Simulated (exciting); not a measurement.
# ZnS: the S K edge from the Bethe–Salpeter equation, part 3 of 3

Aim: the S K absorption edge of ZnS with the electron–hole interaction treated explicitly, and what each term of the kernel does.

exciting sodium; X-ray absorption, core-level Bethe-Salpeter equation, exchange and statically screened direct term, Tamm-Dancoff, all-electron LAPW+lo PBE.

So far. Step 6 (Exchange alone): Maxima (height): 2.7 eV (0.42), 4.0 eV (0.47), 6.6 eV (0.46), 9.1 eV (0.37) and 16.6 eV (0.36); 2 lower ones aren't listed. The spectrum is that of the independent-particle run within 1 %. Step 7 (Direct term alone): Maxima (height): 0.9 eV (1.00), 3.1 eV (0.55), 4.7 eV (0.47), 8.0 eV (0.26) and 13.5 eV (0.28). The spectrum is that of the singlet run within 1 %.

The database entry behind the starting cell differs from later determinations by our own check (about 0.1 % short), so it need not match the best structure at ambient conditions.

### 8. Coarser mesh

Changed against the first singlet run: k mesh from 5×5×5 to 3×3×3.

input.xml

```
<input>
  <title>ZnS</title>
  <structure speciespath="." autormt="false" epslat="1.0e-5">
    <crystal>
      <basevect>0.0000000000 5.1060399878 5.1060399878</basevect>
      <basevect>5.1060399878 0.0000000000 5.1060399878</basevect>
      <basevect>5.1060399878 5.1060399878 0.0000000000</basevect>
    </crystal>
    <species speciesfile="Zn.xml" rmt="2.240">
      <atom coord="0.7500000000 0.7500000000 0.7500000000"/>
    </species>
    <species speciesfile="S.xml" rmt="2.049">
      <atom coord="0.0000000000 0.0000000000 0.0000000000"/>
    </species>
  </structure>
  <groundstate do="skip" xctype="GGA_PBE" ngridk="5 5 5" rgkmax="7" gmaxvr="14" nempty="8" swidth="0.001" maxscl="100" epsengy="1e-5"/>
  <xs xstype="BSE" ngridk="3 3 3" ngridq="3 3 3" vkloff="0.097 0.273 0.493" rgkmax="7" nempty="20" gqmax="3" lmaxapwwf="5" lmaxemat="2" broad="0.01654" tevout="true">
    <energywindow intv="87.780 89.397" points="439"/>
    <screening screentype="full" nempty="37"/>
    <BSE xas="true" xasspecies="2" xasatom="1" xasedge="K" bsetype="singlet" nstlxas="1 16"/>
    <qpointset>
      <qpoint>0 0 0</qpoint>
    </qpointset>
    <plan>
      <doonly task="xsgeneigvec"/>
      <doonly task="writepmatxs"/>
      <doonly task="scrgeneigvec"/>
      <doonly task="scrwritepmat"/>
      <doonly task="screen"/>
      <doonly task="scrcoulint"/>
      <doonly task="exccoulint"/>
    </plan>
  </xs>
</input>
```

input.xml for the last start (plan only)

```
  <plan>
    <doonly task="bse"/>
  </plan>
```

Run with:

```
$ OMP_NUM_THREADS=1 mpirun -n 4 exciting
$ OMP_NUM_THREADS=4 exciting
```

Numbers of over 12 decimals in the logs are rounded to 6 here.

Log:

```text
| EXCITING SODIUM started for task xsgeneigvec ( 301)                          =
One-shot GS runs for BSE calculations
One-shot GS runs for k+qmt/2 grids
Info(xsgeneigvec): Generating eigenvectors for Q-point      1
Info(xsgeneigvec): Generation of eigenvectors finished
| EXCITING SODIUM started for task writepmatxs ( 320)                          =
Info(writepmatxs): Momentum matrix elements finished
| EXCITING SODIUM started for task scrgeneigvec ( 401)                         =
One-shot GS runs for BSE calculations
One-shot GS runs for k+qmt/2 grids
[...]
Info(setup_bse_block): Setting up RR part of hamiltonian
Info(setup_bse_block): Singlet spin state
Info(bse): Diagonalizing RR Hamiltonian (TDA)
Info(bse): Invoking Lapack routine ZHEEVR
       864 eigen solutions found in the interval:
         i1=       1 i2=     864
Info(bse): Writing excition energies and oscillator strengths to text file.
Info(makespectrum_dist): Making spectrum using formula for coupling with time reversed AR basis.
Info(makespectrum_dist): Using formalism for vanishing momentum transfer.
Info(writederived): Writing quantities derived from the macroscopic dielectric function.
Info(bselauncher): Spectrum finished for iqmt=  1
Info(bselauncher): All done for BSE type singlet
```

It took 88 s on 4 MPI ranks of Arm Neoverse V1, shared host.

Wall time by task: xsgeneigvec 2.5 s, writepmatxs 2.3 s, scrgeneigvec 1.3 s, scrwritepmat 1.4 s, screen 11 s, scrcoulint 14 s, exccoulint 54 s, bse 0.94 s.

These settings are cheaper. Against the singlet run the r.m.s. difference is 9 %. The highest maximum lies at 1.0 eV (0.96), against 0.9 eV (1.00). The first bright state moves from 0.34 to -0.05 eV. The lowest bare transition of this run lies at 1.10 eV, against 0.52. A coarse mesh samples few band energies, and it inflates the long-range part of the attraction.

| E (eV) | first run | this run |
| --- | --- | --- |
| -3.0 | 0.02 | 0.03 |
| -2.0 | 0.04 | 0.04 |
| -1.0 | 0.08 | 0.09 |
| 0.0 | 0.27 | 0.34 |
| 1.0 | 1.00 | 0.96 |
| 2.0 | 0.60 | 0.63 |
| 3.0 | 0.54 | 0.56 |
| 4.0 | 0.41 | 0.40 |
| 5.0 | 0.46 | 0.41 |
| 6.0 | 0.37 | 0.38 |
| 7.0 | 0.27 | 0.29 |
| 8.0 | 0.26 | 0.32 |
| 9.0 | 0.22 | 0.17 |
| 10.0 | 0.13 | 0.14 |
| 11.0 | 0.19 | 0.20 |
| 12.0 | 0.25 | 0.27 |
| 13.0 | 0.27 | 0.24 |
| 14.0 | 0.25 | 0.22 |
| 15.0 | 0.23 | 0.22 |
| 16.0 | 0.22 | 0.23 |
| 17.0 | 0.15 | 0.15 |
| 18.0 | 0.13 | 0.12 |
| 19.0 | 0.13 | 0.14 |

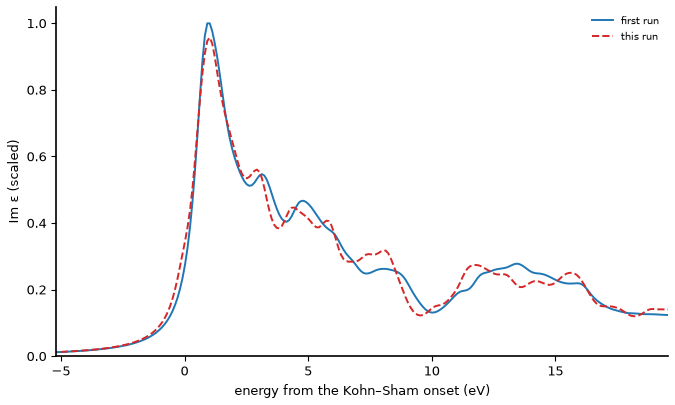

This run beside the first singlet run.

### 9. The levels of theory side by side

| level | curve passes 0.15 (eV) | highest maximum (eV) | its height |
| --- | --- | --- | --- |
| IP | 1.4 | 4.0 | 0.47 |
| RPA | 1.4 | 4.0 | 0.47 |
| direct only | -0.4 | 0.9 | 1.00 |
| singlet | -0.4 | 0.9 | 1.00 |

| E (eV) | IP | RPA | direct only | singlet |
| --- | --- | --- | --- | --- |
| -3.0 | 0.01 | 0.01 | 0.02 | 0.02 |
| -2.0 | 0.01 | 0.01 | 0.04 | 0.04 |
| -1.0 | 0.02 | 0.02 | 0.08 | 0.08 |
| 0.0 | 0.04 | 0.04 | 0.27 | 0.27 |
| 1.0 | 0.10 | 0.10 | 1.00 | 1.00 |
| 2.0 | 0.30 | 0.30 | 0.60 | 0.60 |
| 3.0 | 0.41 | 0.41 | 0.54 | 0.54 |
| 4.0 | 0.47 | 0.47 | 0.41 | 0.41 |
| 5.0 | 0.39 | 0.39 | 0.46 | 0.46 |
| 6.0 | 0.44 | 0.44 | 0.37 | 0.37 |
| 7.0 | 0.43 | 0.43 | 0.27 | 0.27 |
| 8.0 | 0.34 | 0.34 | 0.26 | 0.26 |
| 9.0 | 0.37 | 0.37 | 0.22 | 0.22 |
| 10.0 | 0.25 | 0.25 | 0.13 | 0.13 |
| 11.0 | 0.18 | 0.18 | 0.19 | 0.19 |
| 12.0 | 0.19 | 0.19 | 0.25 | 0.25 |
| 13.0 | 0.27 | 0.27 | 0.27 | 0.27 |
| 14.0 | 0.31 | 0.31 | 0.25 | 0.25 |
| 15.0 | 0.31 | 0.31 | 0.23 | 0.23 |
| 16.0 | 0.33 | 0.33 | 0.22 | 0.22 |
| 17.0 | 0.33 | 0.33 | 0.15 | 0.15 |
| 18.0 | 0.24 | 0.24 | 0.13 | 0.13 |
| 19.0 | 0.21 | 0.21 | 0.13 | 0.13 |

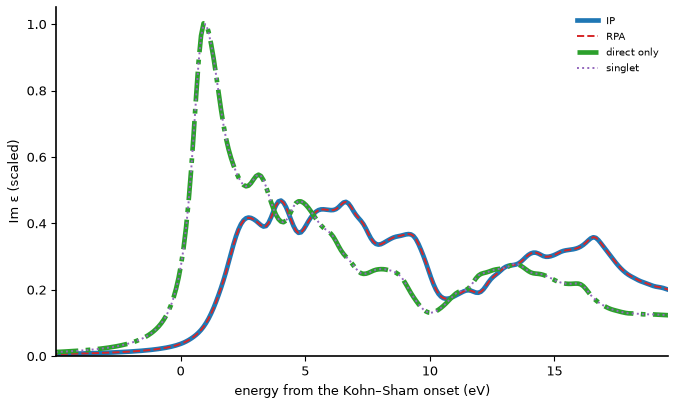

The spectrum at each level.

### 10. Summary of results

```yaml
absorber_and_edge: S K, atom 2
surroundings: 4 Zn at 2.34 Å (tetrahedral, site symmetry -43m)
first_bright_state: 0.34 eV from the Kohn–Sham onset, on this mesh
highest_maximum: 0.9 eV
cost_of_the_bse_run: 11 min on 4 MPI ranks of Arm Neoverse V1, shared host; the last task ran on as many threads
```

In words: Is a core exciton bound? Undecided on this mesh: the first bright state (over 5 % of the brightest) lies at 0.34 eV from the Kohn–Sham onset and at -0.18 eV from the lowest bare transition of its own mesh; weaker or dark states reach down to -0.07 eV. Exchange alone changes the independent-particle spectrum by 0.1 % r.m.s. Leaving exchange out of the full kernel changes the spectrum by 0.2 % r.m.s. Binding energies aren't converged on 125 k points. Exchange and the short-range direct term aren't converged in the kernel cutoff. The zero comes from the unshifted 5×5×5 ground-state mesh; it is exact only where the band minimum lies on that mesh. The Kohn–Sham onset, 2401 eV, is no photon energy (tabulated edge of the element: 2472 eV): the scale needs a rigid shift. No quasiparticle correction widens the gap or stretches the bands. Vibrations and energy-dependent lifetimes are left out. The structure is a published determination, not relaxed.

[Banner, clock and machine lines of the logs are left out without a mark of their own.]

[Logs are printed without paths, hosts, clocks, repeated set-up lines and the standing remarks that a program may print on its own settings, such as how far it seeks lower states.]

[Hosts, paths, dates, database ids (printed as entryN), source tags and the programs' standing remarks are cut or masked in the printed files.]
